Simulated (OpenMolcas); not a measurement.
**Ni⁴⁺: multiconfigurational calculation**

System: Ni⁴⁺, among 2 point charges of −2 e at 2.13 Å, linear (D∞h), whose field is part of the energies.
Method: state-averaged SS-CASPT2, IPEA shift 0.25, imaginary shift 0.1 hartree, closed shells 3s 3p correlated, active space 6 electrons in the shell 3d, basis ANO-RCC-VDZP, DKH2 scalar Hamiltonian, spin-orbit coupling by RASSI with atomic mean-field integrals (OpenMolcas).

## Results in brief

```
                                 quantity                                                                  value
                                  outcome                                                              converged
      energy of the lowest spin-free term                                                    −1519.29012 hartree
    energy of the lowest spin-orbit level                                                    −1519.29445 hartree
                CASPT2 correlation energy                                                        −0.2949 hartree
largest spread among components of a term                                                              17.2 cm⁻¹
                  lowest reference weight                                                                  0.956
                                 hardware  1 thread of AMD EPYC (Zen 4), 64 GiB of memory available, shared host
                                wall time                                                                  7.4 s
                              peak memory                                                               0.35 GiB
```

## Remarks

Limits: point charges lack covalency, field too small at true ligand charges; small active space favours high spin, ground spin may be wrong.

## Input file
```
&GATEWAY
Coord
1

Ni 0.0 0.0 0.0
Basis=ANO-RCC-VDZP
Group=XYZ
NoMove
AngMom=0.0 0.0 0.0
AMFI
XField
1 Angstrom 0
0.000000 0.000000 2.130000 -2.000000
&SEWARD
&RASSCF
FileOrb=start.orb
Symmetry=1
Spin=5
nActEl=6 0 0
Inactive=3 6
Ras2=5 0
CIRoot=5 5 1
SDav=5
CIMx=300
Iter=120 100
PrWF=0.3
OrbListing=Nothing
MaxOrb=0
>>> COPY $Project.JobIph JOB001
&RASSCF
FileOrb=start.orb
Symmetry=1
Spin=3
nActEl=6 0 0
Inactive=3 6
Ras2=5 0
CIRoot=45 45 1
SDav=45
CIMx=300
Iter=120 100
PrWF=0.3
OrbListing=Nothing
MaxOrb=0
>>> COPY $Project.JobIph JOB002
&RASSCF
FileOrb=start.orb
Symmetry=1
Spin=1
nActEl=6 0 0
Inactive=3 6
Ras2=5 0
CIRoot=50 50 1
SDav=50
CIMx=300
Iter=120 100
PrWF=0.3
OrbListing=Nothing
MaxOrb=0
>>> COPY $Project.JobIph JOB003
&RASSI
NrOfJobIphs=3 5 45 50
1 2 3 4 5
1 2 3 4 5 6 7 8 9 10 11 12 13 14 15 16 17 18 19 20 21 22 23 24 25 26 27
28 29 30 31 32 33 34 35 36 37 38 39 40 41 42 43 44 45
1 2 3 4 5 6 7 8 9 10 11 12 13 14 15 16 17 18 19 20 21 22 23 24 25 26 27
28 29 30 31 32 33 34 35 36 37 38 39 40 41 42 43 44 45 46 47 48 49 50
IphNames
JOB001
JOB002
JOB003
EJob
SpinOrbit
DIPRint=1.0
SOCoupling=1000.0
Subsets=2
Property=9
'ANGMOM' 1 'ANGMOM' 2 'ANGMOM' 3 'MLTPL  1' 1 'MLTPL  1' 2 'MLTPL  1' 3
'AMFI' 1 'AMFI' 2 'AMFI' 3
SOProperty=3
'ANGMOM' 1 'ANGMOM' 2 'ANGMOM' 3
>>> COPY JOB001 $Project.JobIph
&CASPT2
Multistate=5 1 2 3 4 5
NoMult
Frozen=2 3
IPEA=0.25
Imaginary=0.1
MaxIter=60
WThr=0.0 0.3 0.05
PrWF=0.5
NoMix
>>> COPY JOB002 $Project.JobIph
&CASPT2
Multistate=45 1 2 3 4 5 6 7 8 9 10 11 12 13 14 15 16 17 18 19 20 21 22
23 24 25 26 27 28 29 30 31 32 33 34 35 36 37 38 39 40 41 42 43 44 45
NoMult
Frozen=2 3
IPEA=0.25
Imaginary=0.1
MaxIter=60
WThr=0.0 0.3 0.05
PrWF=0.5
NoMix
>>> COPY JOB003 $Project.JobIph
&CASPT2
Multistate=50 1 2 3 4 5 6 7 8 9 10 11 12 13 14 15 16 17 18 19 20 21 22
23 24 25 26 27 28 29 30 31 32 33 34 35 36 37 38 39 40 41 42 43 44 45 46
47 48 49 50
NoMult
Frozen=2 3
IPEA=0.25
Imaginary=0.1
MaxIter=60
WThr=0.0 0.3 0.05
PrWF=0.5
NoMix
```

The file start.orb holds starting orbitals from an earlier step. A driver script formed the levels outside the program, from RASSI's spin-orbit matrix and the CASPT2 energies (for multi-state variants, the effective Hamiltonian), averaged over the components of each term or state. The log and the time are those of the CASPT2 step.

Launched with:
```bash
OMP_NUM_THREADS=1 MOLCAS_MEM=1689 MOLCAS_PROJECT=a pymolcas a.inp > a.log  # once for each step of the input, in one work folder
```

## Log (extracts)
```
--- CASPT2 ---
Orbital specifications:
      -----------------------

      Symmetry species                           1   2
                                                ag  au
      Frozen orbitals                            2   3
      Inactive orbitals                          1   3
      Active orbitals                            5   0
      Secondary orbitals                         7  13
      Deleted orbitals                           0   0
      Number of basis functions                 15  19
Type of calculation                        SS-CASPT2
      Fock operator                              state-specific
      IPEA shift                                 0.25
      Real shift                                 0.00
      Imaginary shift                            0.10
      The input orbitals will be transformed to quasi-canonical
Reference energy:       -1518.9951941932
      E2 (Non-variational):      -0.2948734027
      Shift correction:          -0.0000515901
      E2 (Variational):          -0.2949249929
      Total energy:           -1519.2901191861
      Residual norm:              0.0000007254
      Reference weight:           0.96508
      Contributions to the CASPT2 correlation energy
      Active & Virtual Only:         -0.0846844804
      One Inactive Excited:          -0.1469870772
      Two Inactive Excited:          -0.0632018451
Reference energy:       -1518.9951941932
      E2 (Non-variational):      -0.2948725213
      Shift correction:          -0.0000515866
      E2 (Variational):          -0.2949241079
      Total energy:           -1519.2901183011
      Residual norm:              0.0000007254
      Reference weight:           0.96508
      Contributions to the CASPT2 correlation energy
      Active & Virtual Only:         -0.0846838540
      One Inactive Excited:          -0.1469868222
      Two Inactive Excited:          -0.0632018451
::    CASPT2 Root  1     Total energy:  -1519.29011919
::    CASPT2 Root  2     Total energy:  -1519.29011830
::    CASPT2 Root  3     Total energy:  -1519.26550362
::    CASPT2 Root  4     Total energy:  -1519.26550362
::    CASPT2 Root  5     Total energy:  -1519.25336678
--- CASPT2 ---
Orbital specifications:
      -----------------------

      Symmetry species                           1   2
                                                ag  au
      Frozen orbitals                            2   3
      Inactive orbitals                          1   3
      Active orbitals                            5   0
      Secondary orbitals                         7  13
      Deleted orbitals                           0   0
      Number of basis functions                 15  19
Type of calculation                        SS-CASPT2
      Fock operator                              state-specific
      IPEA shift                                 0.25
      Real shift                                 0.00
      Imaginary shift                            0.10
      The input orbitals will be transformed to quasi-canonical
Reference energy:       -1518.8547491430
      E2 (Non-variational):      -0.2989431650
      Shift correction:          -0.0000518123
      E2 (Variational):          -0.2989949773
      Total energy:           -1519.1537441203
      Residual norm:              0.0000002142
      Reference weight:           0.96458
      Contributions to the CASPT2 correlation energy
      Active & Virtual Only:         -0.0838048335
      One Inactive Excited:          -0.1578028316
      Two Inactive Excited:          -0.0573354999
Reference energy:       -1518.8543881768
      E2 (Non-variational):      -0.2992121282
      Shift correction:          -0.0000522158
      E2 (Variational):          -0.2992643440
      Total energy:           -1519.1536525208
      Residual norm:              0.0000002289
      Reference weight:           0.96448
      Contributions to the CASPT2 correlation energy
      Active & Virtual Only:         -0.0838560500
      One Inactive Excited:          -0.1578376261
      Two Inactive Excited:          -0.0575184521
::    CASPT2 Root  1     Total energy:  -1519.15374412
::    CASPT2 Root  2     Total energy:  -1519.15365252
::    CASPT2 Root  3     Total energy:  -1519.15365252
::    CASPT2 Root  4     Total energy:  -1519.15206409
::    CASPT2 Root  5     Total energy:  -1519.15203920
::    CASPT2 Root  6     Total energy:  -1519.15440803
::    CASPT2 Root  7     Total energy:  -1519.15440801
::    CASPT2 Root  8     Total energy:  -1519.14983350
::    CASPT2 Root  9     Total energy:  -1519.14982612
::    CASPT2 Root 10     Total energy:  -1519.13921429
::    CASPT2 Root 11     Total energy:  -1519.13921428
::    CASPT2 Root 12     Total energy:  -1519.15303442
::    CASPT2 Root 13     Total energy:  -1519.15035989
::    CASPT2 Root 14     Total energy:  -1519.15035989
::    CASPT2 Root 15     Total energy:  -1519.13931035
::    CASPT2 Root 16     Total energy:  -1519.13929923
::    CASPT2 Root 17     Total energy:  -1519.13851472
::    CASPT2 Root 18     Total energy:  -1519.13851458
::    CASPT2 Root 19     Total energy:  -1519.13569084
::    CASPT2 Root 20     Total energy:  -1519.13569084
::    CASPT2 Root 21     Total energy:  -1519.13282315
::    CASPT2 Root 22     Total energy:  -1519.11964654
::    CASPT2 Root 23     Total energy:  -1519.11778559
::    CASPT2 Root 24     Total energy:  -1519.11778559
::    CASPT2 Root 25     Total energy:  -1519.11564736
::    CASPT2 Root 26     Total energy:  -1519.11564685
::    CASPT2 Root 27     Total energy:  -1519.11196363
::    CASPT2 Root 28     Total energy:  -1519.11196265
::    CASPT2 Root 29     Total energy:  -1519.10800333
::    CASPT2 Root 30     Total energy:  -1519.10794514
--- CASPT2 ---
Orbital specifications:
      -----------------------

      Symmetry species                           1   2
                                                ag  au
      Frozen orbitals                            2   3
      Inactive orbitals                          1   3
      Active orbitals                            5   0
      Secondary orbitals                         7  13
      Deleted orbitals                           0   0
      Number of basis functions                 15  19
Type of calculation                        SS-CASPT2
      Fock operator                              state-specific
      IPEA shift                                 0.25
      Real shift                                 0.00
      Imaginary shift                            0.10
      The input orbitals will be transformed to quasi-canonical
Reference energy:       -1518.7936635813
      E2 (Non-variational):      -0.3002309025
      Shift correction:          -0.0000531105
      E2 (Variational):          -0.3002840130
      Total energy:           -1519.0939475943
      Residual norm:              0.0000001484
      Reference weight:           0.96430
      Contributions to the CASPT2 correlation energy
      Active & Virtual Only:         -0.0835643430
      One Inactive Excited:          -0.1616365970
      Two Inactive Excited:          -0.0550299626
Reference energy:       -1518.7929126224
      E2 (Non-variational):      -0.3002277657
      Shift correction:          -0.0000529329
      E2 (Variational):          -0.3002806985
      Total energy:           -1519.0931933209
      Residual norm:              0.0000001549
      Reference weight:           0.96433
      Contributions to the CASPT2 correlation energy
      Active & Virtual Only:         -0.0833796686
      One Inactive Excited:          -0.1619981163
      Two Inactive Excited:          -0.0548499807
::    CASPT2 Root  1     Total energy:  -1519.09394759
::    CASPT2 Root  2     Total energy:  -1519.09319332
::    CASPT2 Root  3     Total energy:  -1519.09319332
::    CASPT2 Root  4     Total energy:  -1519.08950622
::    CASPT2 Root  5     Total energy:  -1519.08952722
::    CASPT2 Root  6     Total energy:  -1519.08720690
::    CASPT2 Root  7     Total energy:  -1519.08720636
::    CASPT2 Root  8     Total energy:  -1519.08371732
::    CASPT2 Root  9     Total energy:  -1519.08373375
::    CASPT2 Root 10     Total energy:  -1519.08023939
::    CASPT2 Root 11     Total energy:  -1519.08023651
::    CASPT2 Root 12     Total energy:  -1519.07268691
::    CASPT2 Root 13     Total energy:  -1519.07268694
::    CASPT2 Root 14     Total energy:  -1519.07745216
::    CASPT2 Root 15     Total energy:  -1519.07745146
::    CASPT2 Root 16     Total energy:  -1519.07451608
::    CASPT2 Root 17     Total energy:  -1519.07447790
::    CASPT2 Root 18     Total energy:  -1519.07719003
::    CASPT2 Root 19     Total energy:  -1519.07719003
::    CASPT2 Root 20     Total energy:  -1519.07673384
::    CASPT2 Root 21     Total energy:  -1519.06037691
::    CASPT2 Root 22     Total energy:  -1519.06037691
::    CASPT2 Root 23     Total energy:  -1519.06847317
::    CASPT2 Root 24     Total energy:  -1519.05188025
::    CASPT2 Root 25     Total energy:  -1519.05188024
::    CASPT2 Root 26     Total energy:  -1519.03722438
::    CASPT2 Root 27     Total energy:  -1519.04223261
::    CASPT2 Root 28     Total energy:  -1519.04223262
::    CASPT2 Root 29     Total energy:  -1519.01670424
::    CASPT2 Root 30     Total energy:  -1519.00939337
```

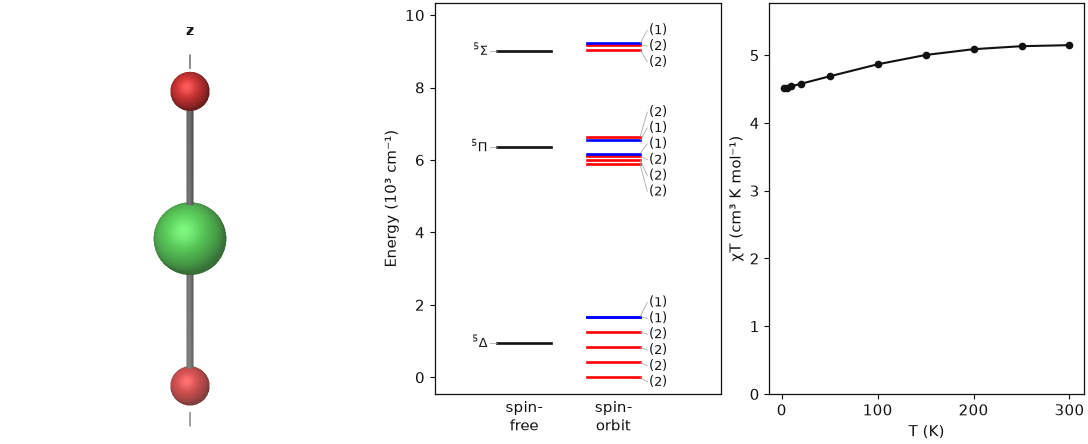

**Figure 1.** Ni⁴⁺ (3d⁶) among 2 point charges of −2 e at 2.13 Å, arranged as: linear (D∞h), with its levels and susceptibility. Labels give the representation in O, Td, D4 or D3 as the site allows (double group for half-integer spin) where it could be assigned and, in brackets, the degeneracy; spin-free states, where drawn, share the zero of the spin-orbit levels. Powder susceptibility by Van Vleck's formula. The ground level is doubly degenerate, 100 % from states of spin multiplicity 5. Its principal g values are 0.00, 0.00 and 12.00, easy-axis. The next level lies at 412 cm⁻¹. The lowest spin-free state is ⁵Δ, from the free-ion D term; of the same spin there follow at 5,400 cm⁻¹ (⁵Π) and 8,070 cm⁻¹ (⁵Σ) above it. χT is 4.51 cm³ K mol⁻¹ at 2 K and 5.15 at 300 K, an effective moment of 6.42 μB.
